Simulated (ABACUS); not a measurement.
# Band-structure run of CsH (part 1 of 2)

System: CsH (2 atoms in the cell).
Method: Kohn-Sham DFT of a periodic cell, PBEsol, unnamed-code NC PBE, no spin polarisation (ABACUS 3.10.1).

The structure derives from an entry of the Crystallography Open Database.

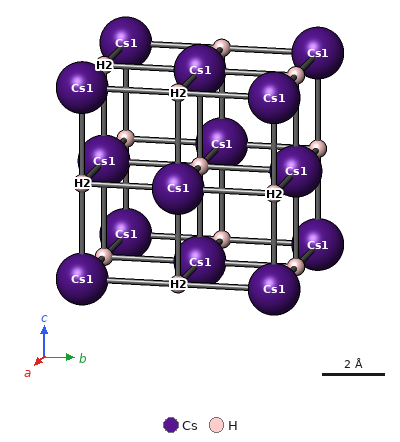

*The input geometry (ball-and-stick view of the cell 4 times as large as that of the calculation, set on its symmetry axes, seen slightly off an axis; atoms are numbered from 1 in the order of the input). An atom can appear more than once, as a periodic image.*

Input file
```
INPUT_PARAMETERS
suffix              CsH
calculation         scf
basis_type          pw
pseudo_dir          ./
symmetry            1
dft_functional      pbesol
ecutwfc             73
pseudo_rcut         7
nspin               1
nbands              15
ks_solver           dav
smearing_method     fd
smearing_sigma      0.00367493
scf_thr             1e-08
scf_nmax            100
mixing_type         broyden
mixing_beta         0.7
cal_force           1
cal_stress          1
out_chg             1
kpar                4
```

File STRU
```
ATOMIC_SPECIES
Cs 132.9055 Cs.upf
H 1.0080 H.upf

LATTICE_CONSTANT
1.8897261246

LATTICE_VECTORS
0.0000000000 3.1880000000 3.1880000000
3.1880000000 0.0000000000 3.1880000000
3.1880000000 3.1880000000 0.0000000000

ATOMIC_POSITIONS
Direct

Cs
0.0
1
0.0000000000 0.0000000000 0.0000000000 1 1 1

H
0.0
1
0.5000000000 0.5000000000 0.5000000000 1 1 1
```

File KPT
```
K_POINTS
0
Gamma
6 6 6 0 0 0
```

Machine: 4 threads of Intel Xeon (Granite Rapids), 32 GiB of memory available, shared host.

Command:
```bash
OMP_NUM_THREADS=1 mpirun -np 4 abacus > log
```

Output
```
ABACUS v3.10.1

               Atomic-orbital Based Ab-initio Computation at UStc

 ------------------------------------------------------------------------------------

 READING GENERAL INFORMATION
                           global_out_dir = OUT.CsH/
                           global_in_card = INPUT
                               pseudo_dir = ./
                              orbital_dir =
                                    DSIZE = 4
                                    GSIZE = 1

 READING UNITCELL INFORMATION
                                    ntype = 2
                  lattice constant (Bohr) = 1.88973
              lattice constant (Angstrom) = 1

 READING ATOM TYPE 1
                               atom label = Cs
                      L=0, number of zeta = 1
                      L=1, number of zeta = 1
                      L=2, number of zeta = 1
             number of atom for this type = 1

 READING ATOM TYPE 2
                               atom label = H
                      L=0, number of zeta = 1
                      L=1, number of zeta = 1
                      L=2, number of zeta = 1
             number of atom for this type = 1

                        TOTAL ATOM NUMBER = 2
DIRECT COORDINATES
    atom                   x                   y                   z     mag                  vx                  vy                  vz
taud_Cs1            0.0000000000        0.0000000000        0.0000000000  0.0000        0.0000000000        0.0000000000        0.0000000000
taud_H1            0.5000000000        0.5000000000        0.5000000000  0.0000        0.0000000000        0.0000000000        0.0000000000

                          Volume (Bohr^3) = 437.302
                             Volume (A^3) = 64.8014

 Lattice vectors: (Cartesian coordinate: in unit of a_0)
                   +0              +3.188              +3.188
               +3.188                  +0              +3.188
               +3.188              +3.188                  +0
 Reciprocal vectors: (Cartesian coordinate: in unit of 2 pi/a_0)
            -0.156838           +0.156838           +0.156838
            +0.156838           -0.156838           +0.156838
            +0.156838           +0.156838           -0.156838
 The esolver type has been set to : ksdft_pw

                PAO radial cut off (Bohr) = 7

 Read in pseudopotential file is Cs.upf
                     pseudopotential type = NC
          exchange-correlation functional = PBE
                 nonlocal core correction = 1
                        valence electrons = 9
                                     lmax = 3
                           number of zeta = 3
                     number of projectors = 8
                           L of projector = 0
                           L of projector = 0
                           L of projector = 1
                           L of projector = 1
                           L of projector = 2
                           L of projector = 2
                           L of projector = 3
                           L of projector = 3
 XC functional updated to : pbesol
          exchange-correlation functional = PBESOL
                PAO radial cut off (Bohr) = 7

 Read in pseudopotential file is H.upf
                     pseudopotential type = NC
          exchange-correlation functional = PBE
                 nonlocal core correction = 0
                        valence electrons = 1
                                     lmax = 1
                           number of zeta = 1
                     number of projectors = 3
                           L of projector = 0
                           L of projector = 0
                           L of projector = 1
 XC functional updated to : pbesol
          exchange-correlation functional = PBESOL
     initial pseudo atomic orbital number = 6

 SETUP THE ELECTRONS NUMBER
            electron number of element Cs = 9
      total electron number of element Cs = 9
             electron number of element H = 1
       total electron number of element H = 1
            AUTOSET number of electrons:  = 10
                           occupied bands = 5
                                   NBANDS = 15
                                   NLOCAL = 18

%%%%%%%%%%%%%%%%%%%%%%%%%%%%%%%%%%%%%%%%%%%%%%%%%%%%%%%%%%%%%%%%%%%%%%%%%%%%%%%%%%%%%%%%%%%%%%%%%%%%%%%%%%
 Warning: the number of valence electrons in pseudopotential > 1 for Cs: [Xe] 6s1
 Pseudopotentials with additional electrons can yield (more) accurate outcomes, but may be less efficient.
 If you're confident that your chosen pseudopotential is appropriate, you can safely ignore this warning.
%%%%%%%%%%%%%%%%%%%%%%%%%%%%%%%%%%%%%%%%%%%%%%%%%%%%%%%%%%%%%%%%%%%%%%%%%%%%%%%%%%%%%%%%%%%%%%%%%%%%%%%%%%

 SETUP THE PLANE WAVE BASIS
 energy cutoff for charge/potential (unit:Ry) = 292
            fft grid for charge/potential = [ 48, 48, 48 ]
                        fft grid division = [ 1, 1, 1 ]
        big fft grid for charge/potential = [ 48, 48, 48 ]
                                     nbxx = 110592
                                     nrxx = 110592

 SETUP PLANE WAVES FOR CHARGE/POTENTIAL
                    number of plane waves = 36685
                         number of sticks = 1459

 PARALLEL PW FOR CHARGE/POTENTIAL
     PROC   COLUMNS(POT)             PW
        1           1459          36685
 --------------- sum -------------------
        1           1459          36685
                            number of |g| = 360
                                  max |g| = 26.3693
                                  min |g| = 0

----------- Double Check Mixing Parameters Begin ------------
mixing_type: broyden
mixing_beta: 0.7
mixing_gg0: 1
mixing_gg0_min: 0.1
mixing_ndim: 8
----------- Double Check Mixing Parameters End ------------

 LATTICE VECTORS: (CARTESIAN COORDINATE: IN UNIT OF A0)
                   +0              +3.188              +3.188
               +3.188                  +0              +3.188
               +3.188              +3.188                  +0
                       right hand lattice = 1
                                   NORM_A = 4.50851
                                   NORM_B = 4.50851
                                   NORM_C = 4.50851
                           ALPHA (DEGREE) = 60
                           BETA  (DEGREE) = 60
                           GAMMA (DEGREE) = 60

 The lattice vectors have been changed (STRU_SIMPLE.cif)

(for optimal symmetric configuration:)
                             BRAVAIS TYPE = 3
                     BRAVAIS LATTICE NAME = 03. Cubic F (face-centered)
                                    ibrav = 3
                                    IBRAV = 3
                                  BRAVAIS = FACE CENTERED CUBIC
                       LATTICE CONSTANT A = 6.376
Original cell was already a primitive cell.
                        ROTATION MATRICES = 48
              PURE POINT GROUP OPERATIONS = 48
                   SPACE GROUP OPERATIONS = 48
                              POINT GROUP = O_h
               POINT GROUP IN SPACE GROUP = O_h

 SETUP K-POINTS
                                    nspin = 1
                   Input type of k points = Monkhorst-Pack(Gamma)
                                   nkstot = 216
                       right hand lattice = 1
(for reciprocal lattice: )
                             BRAVAIS TYPE = 2
                     BRAVAIS LATTICE NAME = 02. Cubic I (body-centered)
                                    ibrav = 2
                       right hand lattice = 1
(for k-lattice: )
                             BRAVAIS TYPE = 2
                     BRAVAIS LATTICE NAME = 02. Cubic I (body-centered)
                                    ibrav = 2
                       right hand lattice = 1
                        ROTATION MATRICES = 48
                               nkstot_ibz = 16
K-POINTS REDUCTION ACCORDING TO SYMMETRY
     IBZ    DIRECT_X    DIRECT_Y    DIRECT_Z  WEIGHT  ibz2bz
       1  0.00000000  0.00000000  0.00000000  0.0046       0
       2  0.16666667  0.16666667  0.16666667  0.0370       1
       3  0.33333333  0.33333333  0.33333333  0.0370       2
       4  0.50000000  0.50000000  0.50000000  0.0185       3
       5  0.16666667  0.16666667  0.00000000  0.0278       7
       6  0.33333333  0.33333333  0.16666667  0.1111       8
       7  0.50000000  0.50000000  0.33333333  0.1111       9
       8  0.50000000  0.33333333  0.33333333  0.1111      10
       9  0.33333333  0.16666667  0.16666667  0.0556      11
      10  0.33333333  0.33333333  0.00000000  0.0278      14
      11  0.50000000  0.50000000  0.16666667  0.1111      15
      12 -0.33333333  0.33333333  0.33333333  0.0556      16
      13  0.50000000  0.50000000  0.00000000  0.0139      21
      14  0.50000000  0.33333333  0.16666667  0.1111      51
      15  0.50000000  0.33333333 -0.33333333  0.1111      52
      16  0.50000000  0.33333333 -0.16666667  0.0556      58

                               nkstot now = 16
[... K-POINTS DIRECT COORDINATES: 16 rows ...]

           k-point number in this process = 4
       minimum distributed K point number = 4
[... stars of the k points ...]

[... K-POINTS CARTESIAN COORDINATES: 4 rows ...]

[... K-POINTS DIRECT COORDINATES: 4 rows ...]

 SETUP PLANE WAVES FOR WAVE FUNCTIONS
     energy cutoff for wavefunc (unit:Ry) = 73
              fft grid for wave functions = [ 48, 48, 48 ]
                    number of plane waves = 5329
                         number of sticks = 409

 PARALLEL PW FOR WAVE FUNCTIONS
     PROC   COLUMNS(POT)             PW
        1            409           5329
 --------------- sum -------------------
        1            409           5329

 SETUP NONLOCAL PSEUDOPOTENTIALS IN PLANE WAVE BASIS
 Cs non-local projectors:
 projector 1 L=0
 projector 2 L=0
 projector 3 L=1
 projector 4 L=1
 projector 5 L=2
 projector 6 L=2
 projector 7 L=3
 projector 8 L=3
 H non-local projectors:
 projector 1 L=0
 projector 2 L=0
 projector 3 L=1
      TOTAL NUMBER OF NONLOCAL PROJECTORS = 37

 Init Non-Local PseudoPotential table :
 Init Non-Local-Pseudopotential done.

                                     npwx = 4645

 Make real space PAO into reciprocal space.
       max mesh points in Pseudopotential = 701
     dq(describe PAO in reciprocal space) = 0.01
                                    max q = 1030

 number of pseudo atomic orbitals for Cs is 3
WARNING: norm of atomic wavefunction # 2 of atomic type Cs is 0.999958, renormalized
WARNING: norm of atomic wavefunction # 3 of atomic type Cs is 0.875146, renormalized

 number of pseudo atomic orbitals for H is 1
WARNING: norm of atomic wavefunction # 1 of atomic type H is 0.999722, renormalized

 -------------------------------------------
 SELF-CONSISTENT
 -------------------------------------------
                                 init_chg = atomic
```
